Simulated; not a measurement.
# LiFeN with antiparallel moments: unfolded bands, part 2 of 2

Wanted: the spectral function A(k,E) of LiFeN with antiparallel moments along the parent's path.

DFT, r2SCAN, plane-wave PAW, default files, scalar-relativistic.

So far: Starting point; Unfolding onto the small cell.

## 2. Unfolding onto the small cell (continued)

Maxima picked by a test of local sharpness, so broad peaks and shoulders can be missing; peaks within 0.45 eV of a curve's cut are left out. Valence peaks, by row:

```
photon energy (eV)  binding energy (eV)  height (% of the maximum within 13 eV)  main shell  its share (%)
               100                16.45                                   20.11        N 2s          65.69
               100                 7.05                                   63.28       Fe 3d          78.88
               100                  6.1                                   82.45       Fe 3d          80.38
               100                  3.5                                   94.63       Fe 3d          96.53
               100                  2.4                                     100       Fe 3d          93.04
               150                16.45                                   21.71        N 2s          67.54
               150                 7.05                                   60.52       Fe 3d          84.07
               150                  6.1                                   79.06       Fe 3d          85.45
               150                  3.5                                   95.56       Fe 3d          97.44
               150                  2.4                                     100       Fe 3d          94.84
              1487                16.45                                   74.88        N 2s             86
              1487                 7.05                                   60.39       Fe 3d          81.02
              1487                 6.15                                    73.8       Fe 3d          87.95
              1487                  3.5                                   94.83       Fe 3d          94.43
              1487                  2.4                                     100       Fe 3d          91.21
              5415                 16.5                                   197.7        N 2s          83.86
              5415                 7.05                                   76.36       Fe 4s          45.63
              5415                  6.3                                   66.78       Fe 3d          64.51
              5415                 2.35                                     100       Fe 3d          62.98
```

The intensity has structure finer than the step of the table below, so its rows give means over 2 eV, whole bins alone (the curve runs from -19.2 to 1.43 eV). Peaks (eV: height): Fe L-alpha -6.2: 71.0, -2.5: 100.0; N K -5.7: 99.4, -2.3: 39.6; N K, E along x -7.1: 95.2, -5.2: 89.7, -1.7: 30.3; N K, E along y -7.1: 113, -5.2: 101, -0.4: 25.8; N K, E along z -5.7: 171, -2.3: 87.1.

Shapes are the site's partial DOS without matrix elements, which overweights lines from ligand s bands. The intensity by emission energy less the core level's binding energy, zero at the Fermi level; means over each step; values in % of the unpolarised maximum:

```
emission energy less the core level's binding energy (eV)  Fe L-alpha    N K  N K, E along x  N K, E along y  N K, E along z
                                                      -18        2.00  0.180           0.204           0.204           0.133
                                                      -16        4.54  0.286           0.335           0.335           0.189
                                                      -14        1.06  0.319           0.342           0.343           0.271
                                                      -12        1.11  0.579           0.631           0.633           0.473
                                                      -10        2.38   1.52            1.74            1.74            1.06
                                                       -8        21.4   24.0            32.2            34.4            5.28
                                                       -6        60.0   82.9            76.1            74.0            98.5
                                                       -4        65.7   19.8            17.4            18.8            23.2
                                                       -2        78.3   24.8            21.1            17.1            36.0
                                                        0        21.7   8.50            11.6            11.5            1.94
```

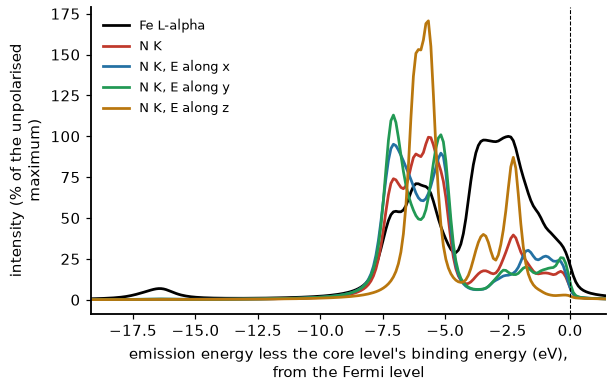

Intensity, plotted against emission energy less the core level's binding energy.

Window up to 6.7 eV. Shell moments, by row:

```
element  shell  occupied states an atom  centre of occupied part (eV)  rms width of occupied part (eV)  centre up to the window's top (eV)  rms width up to the window's top (eV)
     Fe     4s                   0.6513                        -8.078                            6.267                              -4.269                                  8.026
     Fe    4p*                   0.1756                        -4.044                            4.193                               2.389                                  4.048
     Fe     3d                    6.621                        -4.211                            2.895                              -2.268                                  3.735
      N     2s                    1.627                        -15.56                            3.667                              -13.16                                  7.216
      N     2p                     4.32                        -5.154                            1.974                              -3.474                                   3.66
     Li     2s                   0.4693                        -5.906                            5.018                              0.1705                                  5.448
     Li    2p*                   0.1285                        -2.451                            1.962                               2.966                                  3.046
```

Shapes are the site's partial DOS without matrix elements, which overweights lines from ligand s bands. Emission peaks, by row:

```
          line  energy (eV)  height (%)
    Fe L-alpha       -16.45        6.87
    Fe L-alpha           -7       54.18
    Fe L-alpha        -6.15       71.17
    Fe L-alpha        -3.45       97.77
    Fe L-alpha        -2.45         100
           N K        -7.05       74.25
           N K        -6.15       89.25
           N K        -5.65         100
           N K         -3.4       17.79
           N K        -2.25       39.68
           N K           -1       16.42
           N K         -0.4        17.4
N K, E along x        -7.05        95.3
N K, E along x        -5.15       90.01
N K, E along x         -1.7        30.4
N K, E along x           -1       26.71
N K, E along x        -0.45       24.05
N K, E along y         -7.1       113.2
N K, E along y         -5.2       101.1
N K, E along y        -2.65       18.28
N K, E along y        -1.75       20.03
N K, E along y        -0.35        26.1
N K, E along z         -6.1       153.4
N K, E along z         -5.7       172.2
N K, E along z        -3.45       40.06
N K, E along z         -2.3       87.14
```

The spectra weight each projected shell by its atomic cross section (Dirac–Hartree–Slater) and angular factor, for unpolarised light with the analyser at 45° from the beam. Broadening, on top of any smearing of the DOS itself: a Gaussian of 0.45 eV and a Lorentzian of 0.05 eV plus 0.05 times the binding energy (full widths), Fermi edge at 300 K. Curves are cut 10 eV under the photon energy, above any shell that the free atom's threshold puts out of reach, or at the lower edge of the window: 19.2 eV at 100 eV, 19.2 eV at 150 eV, 19.2 eV at 1486.7 eV and 19.2 eV at 5414.7 eV. A star in tables and legends marks shells that hold the states left over by the projection (1.8 % of the filled ones), a stand-in for orbitals that the files don't project on. Dipole terms alone, which is rough above 3 keV; no background, satellites or final-state effects.

How the area divides among the shells (%):

```
shell  100 eV  150 eV  1486.7 eV  5414.7 eV
Fe 4s     0.2     0.3        4.8       23.2
Fe 3d    83.7    86.2       70.0       34.7
 N 2s     5.1     5.8       21.3       39.4
 N 2p    10.8     7.7        3.5        1.8
```

States with weight above 0.08 nearest the zero at Γ of the zone, within the window kept, -7.7 to 3.3 eV (levels that the program groups as degenerate share a row):

```
E (eV)  weight, total  spin
 -1.73           0.10  down
 -1.73           0.10    up
 -0.24           0.11  down
 -0.24           0.11    up
  0.64           0.52  down
  0.64           0.52    up
  1.46           0.29  down
  1.46           0.29    up
  1.70           0.95  down
  1.70           0.95    up
```

States with weight above 0.08 nearest the zero at M of the zone, within the window kept, -7.7 to 3.3 eV (levels that the program groups as degenerate share a row):

```
E (eV)  weight, total  spin
 -2.47           0.38  down
 -2.47           0.38    up
 -1.73           0.90  down
 -1.73           0.90    up
 -0.24           0.89  down
 -0.24           0.89    up
  0.64           0.48  down
  0.64           0.48    up
  1.46           0.71  down
  1.46           0.71    up
```

States with weight above 0.08 nearest the zero at K of the zone, within the window kept, -7.7 to 3.3 eV (levels that the program groups as degenerate share a row):

```
E (eV)  weight, total  spin
 -1.53           0.60  down
 -1.53           0.60    up
  0.71           0.36  down
  0.71           0.36    up
  1.51           0.30  down
  1.51           0.30    up
  1.71           0.19  down
  1.71           0.19    up
  2.07           0.72  down
  2.07           0.72    up
```

States with weight above 0.08 nearest the zero at A of the zone, within the window kept, -7.7 to 3.3 eV (levels that the program groups as degenerate share a row):

```
E (eV)  weight, total  spin
 -1.72           0.25  down
 -1.72           0.25    up
 -0.92           0.27  down
 -0.92           0.27    up
 -0.37           0.17  down
 -0.37           0.17    up
 -0.17           0.11  down
 -0.17           0.11    up
  0.50           0.53  down
  0.50           0.53    up
```

At the Fermi level the DOS is 1.83 states/eV a cell, and on the broadened curves Fe 3d holds 58 % of the total there.

## 3. The host crystal

System of this step: LiFeN. It takes space group P-6m2 (No. 187, hexagonal). Conventional cell: a = 3.101 Å, b = 3.101 Å, c = 4.145 Å, α = 90.00°, β = 90.00°, γ = 120.00°. Fe has 3 N at 1.79 Å nearest. N has 3 Fe at 1.79 Å and 2 Li at 2.07 Å nearest. Nearest to Li lie 2 N at 2.07 Å. Farther neighbours and most contacts between anions are not listed.

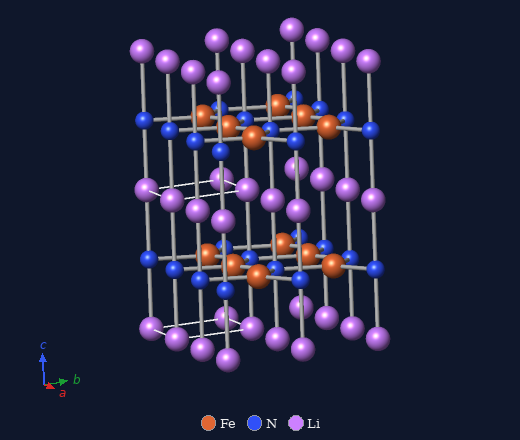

The cell of this step (iron orange, nitrogen blue, lithium purple). 3×2×2 cells are drawn. Some periodic images of atoms are drawn too.

The perfect host is the reference for the supercell.

Input file input.yaml:

```yaml
crystal:
  lattice:
    - [3.1006003459, 0.0, 0.0]
    - [-1.5503001729, 2.6851986665, 0.0]
    - [0.0, 0.0, 4.145339]
  atoms:
    - { symbol: Fe, position: [0.3333333333, 0.6666666667, 0.5], spin: 3.0 }
    - { symbol: "N", position: [0.0, 0.0, 0.5] }
    - { symbol: Li, position: [0.0, 0.0, 0.0] }
magnetization:
  spin_polarized: true
kpoints:
  mp_grid: { grid: [18, 18, 10] }
  band_path:
    path:
      - [0.0, 0.0, 0.0]
      - [0.5, 0.0, 0.0]
      - [0.333333, 0.333333, 0.0]
      - [0.0, 0.0, 0.0]
      - [0.0, 0.0, 0.5]
      - [0.5, 0.0, 0.5]
      - [0.333333, 0.333333, 0.5]
    npoints: 11
scf:
  occupations: { method: fermi_dirac, width: 0.05 }
  n_extra_bands: 12
hamiltonian:
  xc: r2scan
  pseudopotentials: { kind: paw }
output:
  forces: true
  stress: true
  dos:
    projected: true
    de: 0.05
    e_range: [-30, 12]
    nscf_kmesh: { grid: [24, 24, 14] }
  fatbands: true
```

Launch:

```console
dft run input.yaml --threads 4 --pin off --max-ram 6144MiB --backend cpu --events-out ev --progress --plain --runs-dir out
```

Numbers of over 12 decimals in the logs are rounded to 6 here.

Output:

```text
[...]
Crystal: 3 atoms, lattice volume = 34.513 Å³
Basis set: ecut = 500 eV, 891 PW (Γ), exchange–correlation on 96×96×128 points (64 copies of the dense FFT grid, shifted against one another)
Bands: 24, of which v1, the nominal top of the filled ones, is band 12 counted from 1 (11 counted from 0)
Symmetry: 12 space group operations
[...]
k-points: 222 of 3240 (time reversal used)
[...]
Starting moments: Σ|m| = 3 μB on 1 of 3 sites
[...]
SCF iter   1: F=—  HF=-5075.364450 eV  |F-HF|=—  |Δ(HF+E_count)|=         —  Δρ=4.56e-2 (↑4.00e-2 ↓4.56e-2)  dr2=1.45e0  dr2_τ=8.01e-2  dr2_m=2.79e-1  M=3.037 μB ∫|m|=3.276 μB  β_m=1.00  ethr=3.10e-3  ⟨swp⟩=5.7  Hψ=42500  notcnv=0  defer=480
[...]
SCF iter  16: F=-5076.159893 eV  HF=-5076.159893 eV  |F-HF|=1.47e-8  |Δ(HF+E_count)|=   4.03e-8  Δρ=4.29e-6 (↑3.30e-6 ↓4.29e-6)  dr2=1.44e-8  dr2_τ=1.13e-10  dr2_m=5.43e-10  M=2.799 μB ∫|m|=3.008 μB  ethr=4.24e-11  ⟨swp⟩=7.5  Hψ=49254  notcnv=0
SCF 1 converged in 16 iterations: F = -5076.159893 eV  dr2 = 1.44e-8
[...]
NSCF: frozen V_eff on 67 k-points
[...]
SCF converged after 16 iterations
Magnetization: 2.7986 μB (13.3993 up, 10.6007 down)
Absolute magnetization: 3.0085 μB (∫|ρ↑−ρ↓|, with the PAW one-centre terms)
[...]
Per-site moments (μB) at R_I (Å): [(2.351190, 0.738430), (0.098274, 0.738430), (-0.00861861, 0.85497616875)]
Free energy (F): -5076.159893 eV
[...]
Internal energy: -5076.149778 eV  (E = F + TS)
E sigma→0 (E₀):  -5076.154836 eV
Entropy (-TS):   -0.010115 eV (-3.372 meV/atom)
Fermi energy:    9.232949 eV
[...]
--- Stress (GPa, compression-positive) ---
       19.878208      -0.000000       0.000000
       -0.000000      19.878208       0.000000
        0.000000       0.000000      -1.462192
  P = ⅓ Tr σ = 12.7647 GPa (127.647 kbar)
--- Band table (eV; the first three rows and the last of 444) ---
  k-point 0 ↑: bands = [... 8 lower, 3.7577, 5.1547, 5.5595, 5.5595, 10.5448, 11.9513, 11.9513, 17.4162, ... 8 higher]
  k-point 1 ↑: bands = [... 8 lower, 3.6729, 5.2900, 5.5562, 5.5562, 10.5964, 11.9557, 11.9557, 16.6818, ... 8 higher]
  k-point 2 ↑: bands = [... 8 lower, 3.5016, 5.5477, 5.5477, 5.5933, 10.7556, 11.9673, 11.9673, 15.6447, ... 8 higher]
  k-point 221 ↓: bands = [... 8 lower, 4.6411, 8.0258, 8.2803, 8.7586, 10.5101, 10.5229, 12.2815, 13.9683, ... 8 higher]
```

The job ended after 2.1 min (4 threads of Arm Neoverse N1, shared host; peak memory 0.8 GiB).

This step gave:

```yaml
free_energy: -5076.1599 eV
energy_at_zero_smearing: -5076.1548 eV
smearing_term_ts: 0.01011 eV
fermi_energy: 9.233 eV
magnetization: 2.799 μB
absolute_magnetization: 3.009 μB
site_moments: 2.351, 0.09827, -0.008619 μB
symmetry_operations: 12
pressure: 12.76 GPa
share_of_occupied_states_in_no_projected_shell: 0.0188 of the occupied states in the window
dos_at_the_fermi_level: 1.372 states/eV/cell
```

The electronic bands at the labelled points (eV, zero at the Fermi level; # counts the bands kept):

```
point  up #6  up #7  up #8  up #9  down #4  down #5  down #6  down #7
    Γ  -3.66   1.32   2.73   2.73    -3.34     0.85     0.85     2.34
    M  -2.78  -1.12  -1.04   4.13    -2.18    -0.08     0.57     1.48
    K  -3.11  -2.16  -0.63   4.74    -1.93    -1.30    -0.12     1.30
    Γ  -3.66   1.32   2.73   2.73    -3.34     0.85     0.85     2.34
    A  -2.99   2.33   2.78   2.78    -1.31     0.78     0.78     2.30
    L  -2.08  -1.41  -0.96   1.07    -0.86    -0.43     0.28     0.39
    H  -2.17  -2.16  -0.45   1.53    -1.19    -0.94    -0.46     1.29
```

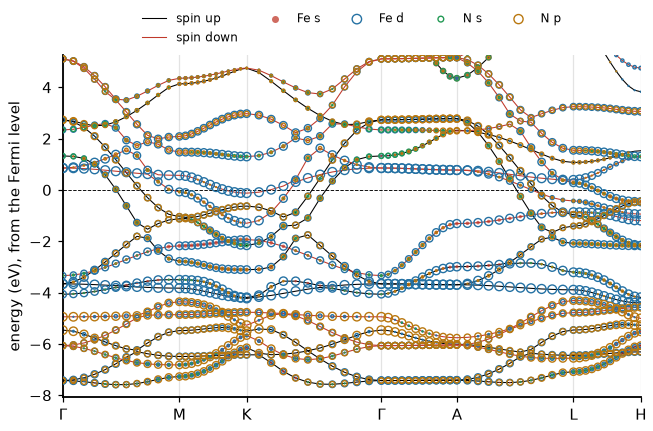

Electronic bands along the path; the two colours are the two spins; dots are coloured as in the legend, and their area grows with the weight.

The spectra weight each projected shell by its atomic cross section (Dirac–Hartree–Slater) and angular factor, for unpolarised light with the analyser at 54.7° from the beam. Broadening, on top of any smearing of the DOS itself: a Gaussian of 0.3 eV and a Lorentzian of 0.2 eV plus 0.03 times the binding energy (full widths), Fermi edge at 20 K. Curves are cut 10 eV under the photon energy, above any shell that the free atom's threshold puts out of reach, or at the lower edge of the window: 18.9 eV at 40.8 eV, 18.9 eV at 1486.7 eV and 18.9 eV at 8047.8 eV. Dipole terms alone, which is rough above 3 keV; no background, satellites or final-state effects.

Share of each shell in the spectrum's area (%), by photon energy:

```
shell  40.8 eV  1486.7 eV  8047.8 eV
Fe 4s      0.2        5.3       34.2
Fe 3d     59.3       67.0       19.4
 N 2s      5.1       24.1       44.5
 N 2p     35.0        3.1        1.1
```

At this lattice the functional leaves a pressure of 12.8 GPa, which widens the bands against the functional's own equilibrium. At the Fermi level the DOS is 1.37 states/eV a cell, and on the broadened curves Fe 3d holds 71 % of the total there.

## 4. Outcome

```yaml
least_gap_of_the_main_run_on_its_meshes_and_path: under 0.05 eV or none
weight_of_the_stored_levels_near_the_edges_6_ev_each_way_at_most_held_by_levels_of_under_half_a_state: 25 %, in 10.9 levels a point
strongest_listed_peak_within_13_ev_of_the_zero_at_1486p7_ev: 2.4 eV binding, mostly Fe 3d
fe_3d_centre_of_the_filled_part: -4.21 eV (6.6 states an atom)
```

What this shows: In LiFeN with antiparallel moments, 27 % of the unfolded weight of the stored levels near the edges (6 eV each way at most) lies in levels of weight 0.8 or more, which follow one band of the small cell, and 25 % in levels under 0.5; close or degenerate levels can share a band's weight without a visible splitting, and the cell has no clear gap on its mesh. At 1486.7 eV the valence spectrum has its highest listed peaks within 13 eV at 2.4 eV (Fe 3d), 3.5 eV (Fe 3d), 6.2 eV (Fe 3d) and 7.0 eV (Fe 3d). The shell named is the one with most of the intensity, cross sections included, not always the one with most states there. In the main run, from 1486.7 eV towards hard X-rays the Fe 4s share grows by 18 points, as its cross section falls more slowly with photon energy than those of the shells it gains on. The state is magnetic, reached from one typed start. The structure comes from a computed Materials Project entry, not from a measurement. r²SCAN tends to overstate moments in itinerant metals. The cell isn't relaxed at this level (forces up to 0.83 eV/Å). Point labels of the unfolded spectra are those of the small cell's ideal zone; band tables of other cells use their own zones, and a strained cell shifts the points a little. In an ordered cell, fractional weights come from the new period, which folds the small cell's bands onto each other and mixes them.

[Logs are printed without paths, hosts, clocks, repeated set-up lines and the standing remarks that a program may print on its own settings, such as how far it seeks lower states.]

[Hosts, paths, dates, database ids (printed as entryN), source tags and the programs' standing remarks are cut or masked in the printed files.]

[Maps of the electrostatic potential energy from the program leave out the sawtooth potential of an applied field or a dipole correction, so their vacuum need not be flat; work functions include it.]
